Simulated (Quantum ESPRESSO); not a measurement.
# NbC (Fm-3m): coupling and resistivity with EPW

How strongly do phonons scatter the electrons of NbC (Fm-3m), and how dense must the meshes be?

Program: Quantum ESPRESSO 7.5. Level of theory: DFT LDA, scalar-relativistic, plane waves, PseudoDojo 0.4.1 norm-conserving pseudopotentials. Results are calculated unless marked as measured.

**What experiment says.**

For NbC (single crystal grown from Co flux), “Superconductivity and Fermi Surface Nesting in the Candidate Dirac Semimetal NbC” (2020, arxiv:2010.14259) gives, by specific heat, thermal relaxation: Sommerfeld coefficient γ (normal-state coefficient of the superconducting part, from s-wave fit) 3.01 mJ/(mol K²).

For NbC (loose commercial powder), “Superconductivity and topological aspects of the rock-salt carbides NbC and TaC” (2020, arxiv:2006.02321) gives, by magnetic susceptibility, 5 mT: superconducting transition temperature (onset of diamagnetic signal) 11.5 K.

### Step 1. The structure

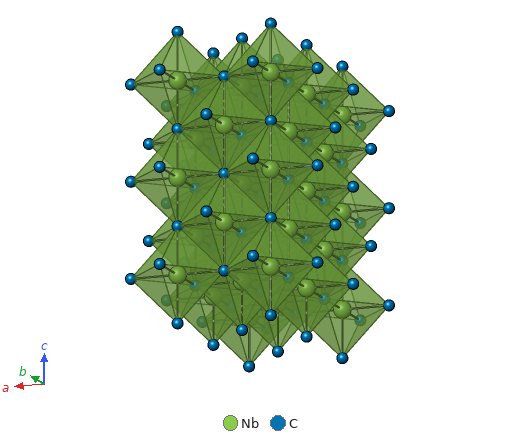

The cell as given, from a free direction (niobium green, carbon blue). 1×2×2 cells are drawn. This picture shows the conventional cell, with its axes. Some periodic images of atoms are drawn too.

### Step 2. Relaxation

The cell is relaxed under the functional used for all that follows.

The input, relax.in:

```
 &control
    calculation='vc-relax',
    prefix='x',
    outdir='./tmp',
    pseudo_dir='./pseudo',
    tprnfor=.true.,
    tstress=.true.,
    etot_conv_thr=1.0d-05,
    forc_conv_thr=4.0d-04,
 /
 &system
    ibrav=0,
    nat=2,
    ntyp=2,
    ecutwfc=82.0,
    occupations='smearing',
    smearing='mv',
    degauss=0.02,
 /
 &electrons
    conv_thr=1.0d-11,
 /
 &ions
 /
 &cell
    press_conv_thr=0.4,
 /
ATOMIC_SPECIES
 Nb     92.9064  Nb.upf
 C      12.0110  C.upf
CELL_PARAMETERS angstrom
     0.000000000    2.234550000    2.234550000
     2.234550000    0.000000000    2.234550000
     2.234550000    2.234550000    0.000000000
ATOMIC_POSITIONS crystal
 Nb     0.000000000   0.000000000   0.000000000
 C      0.500000000   0.500000000   0.500000000
K_POINTS automatic
 9 9 9 0 0 0
```

Run with:

```
$ OMP_NUM_THREADS=1 mpirun -n 8 pw.x -nk 8 -in relax.in > relax.out
```

Output:

```text
Program PWSCF v.7.5

     This program is part of the open-source Quantum ESPRESSO suite
     for quantum simulation of materials; please cite
         "P. Giannozzi et al., J. Phys.:Condens. Matter 21 395502 (2009);
         "P. Giannozzi et al., J. Phys.:Condens. Matter 29 465901 (2017);
         "P. Giannozzi et al., J. Chem. Phys. 152 154105 (2020);
     in publications or presentations arising from this work. More details at

     Message from routine setup:
     using ibrav=0 with symmetry is DISCOURAGED, use correct ibrav instead

     G-vector sticks info
     --------------------
     sticks:   dense  smooth     PW     G-vecs:    dense   smooth      PW
     Sum         805     805    253                15089    15089    2637

     Using Slab Decomposition

     bravais-lattice index     =            0
     lattice parameter (alat)  =       5.9718  a.u.
     unit-cell volume          =     150.5902 (a.u.)^3
     number of atoms/cell      =            2
     number of atomic types    =            2
     number of electrons       =        17.00
     number of Kohn-Sham states=           13
     kinetic-energy cutoff     =      82.0000  Ry
     charge density cutoff     =     328.0000  Ry
     scf convergence threshold =      1.0E-11
     mixing beta               =       0.7000
     number of iterations used =            8  plain     mixing
     energy convergence thresh.=      1.0E-05
     force convergence thresh. =      4.0E-04
     press convergence thresh. =      4.0E-01
     Exchange-correlation= SLA  PW   NOGX NOGC
                           (   1   4   0   0   0   0   0)
     nstep                     =           50

     celldm(1)=   5.971782  celldm(2)=   0.000000  celldm(3)=   0.000000
     celldm(4)=   0.000000  celldm(5)=   0.000000  celldm(6)=   0.000000

     crystal axes: (cart. coord. in units of alat)
               a(1) = (   0.000000   0.707107   0.707107 )
               a(2) = (   0.707107   0.000000   0.707107 )
               a(3) = (   0.707107   0.707107   0.000000 )
[...]
estimated scf accuracy    <          3.4E-11 Ry
     estimated scf accuracy    <          4.0E-11 Ry
     number of Kohn-Sham states=           13
     number of k points=    35  Marzari-Vanderbilt smearing, width (Ry)=  0.0200
     estimated scf accuracy    <       1.03703181 Ry
     estimated scf accuracy    <       2.18175852 Ry
     estimated scf accuracy    <       0.01016914 Ry
     estimated scf accuracy    <       0.00651832 Ry
     estimated scf accuracy    <       0.00934150 Ry
     estimated scf accuracy    <       0.00152304 Ry
     estimated scf accuracy    <       0.00080847 Ry
     estimated scf accuracy    <       0.00015103 Ry
     estimated scf accuracy    <       0.00000142 Ry
     estimated scf accuracy    <       0.00000532 Ry
     estimated scf accuracy    <       0.00000025 Ry
     estimated scf accuracy    <          8.7E-10 Ry
     estimated scf accuracy    <          1.5E-09 Ry
     estimated scf accuracy    <          4.4E-12 Ry
     estimated scf accuracy    <          3.0E-12 Ry
     estimated scf accuracy    <          5.4E-13 Ry
     the Fermi energy is    19.2680 ev
!    total energy              =    -136.84955897 Ry
     estimated scf accuracy    <          9.2E-14 Ry
     convergence has been achieved in  17 iterations
          total   stress  (Ry/bohr**3)                   (kbar)     P=       -0.47
   JOB DONE.
```

It took 14 s on 8 MPI ranks of Arm Neoverse V1, shared host.

Numbers from this step:

- free energy: -1861.9331 eV
- pressure: -0.04700 GPa
- volume per atom: 10.86 Å³/atom

The volume ends at 10.86 Å³ an atom, -2.6 % from the start.

### Step 3. Ground state

Linear response needs a tightly converged ground state.

The input, scf.in:

```
 &control
    calculation='scf',
    prefix='x',
    outdir='./tmp',
    pseudo_dir='./pseudo',
    tprnfor=.true.,
    tstress=.true.,
 /
 &system
    ibrav=0,
    nat=2,
    ntyp=2,
    ecutwfc=82.0,
    occupations='smearing',
    smearing='mv',
    degauss=0.02,
 /
 &electrons
    conv_thr=1.0d-12,
 /
ATOMIC_SPECIES
 Nb     92.9064  Nb.upf
 C      12.0110  C.upf
CELL_PARAMETERS angstrom
     0.000000000    2.214768600    2.214768600
     2.214768600    0.000000000    2.214768600
     2.214768600    2.214768600    0.000000000
ATOMIC_POSITIONS crystal
 Nb     0.000000000   0.000000000   0.000000000
 C      0.500000000   0.500000000   0.500000000
K_POINTS automatic
 9 9 9 0 0 0
```

Run with:

```
$ OMP_NUM_THREADS=1 mpirun -n 8 pw.x -nk 8 -in scf.in > scf.out
```

Output:

```text
[banner, memory and clock lines left out]
[...]
number of Kohn-Sham states=           13
     number of k points=    35  Marzari-Vanderbilt smearing, width (Ry)=  0.0200
     estimated scf accuracy    <       1.03199296 Ry
     estimated scf accuracy    <       2.16741530 Ry
     estimated scf accuracy    <       0.01089182 Ry
     estimated scf accuracy    <       0.00709828 Ry
     estimated scf accuracy    <       0.00878510 Ry
     estimated scf accuracy    <       0.00170115 Ry
     estimated scf accuracy    <       0.00076207 Ry
     estimated scf accuracy    <       0.00015076 Ry
     estimated scf accuracy    <       0.00000451 Ry
     estimated scf accuracy    <       0.00000200 Ry
     estimated scf accuracy    <       0.00000033 Ry
     estimated scf accuracy    <          1.8E-09 Ry
     estimated scf accuracy    <          6.6E-11 Ry
     estimated scf accuracy    <          1.2E-11 Ry
     the Fermi energy is    19.2680 ev
!    total energy              =    -136.84955897 Ry
     estimated scf accuracy    <          4.0E-13 Ry
     convergence has been achieved in  15 iterations
          total   stress  (Ry/bohr**3)                   (kbar)     P=       -0.47
```

Wall time 4 s (8 MPI ranks).

Numbers from this step:

- Fermi energy: 19.27 eV

The Fermi level lies at 19.27 eV and the pressure is -0.047 GPa.

(Part 1 of 5 ends here.)

[The logs of pw.x and epw.x are selected lines.]

[Logs are printed without paths, hosts, clocks, repeated set-up lines and the standing remarks that a program may print on its own settings, such as how far it seeks lower states.]

[Hosts, paths, dates, database ids (printed as entryN), source tags and the programs' standing remarks are cut or masked in the printed files.]
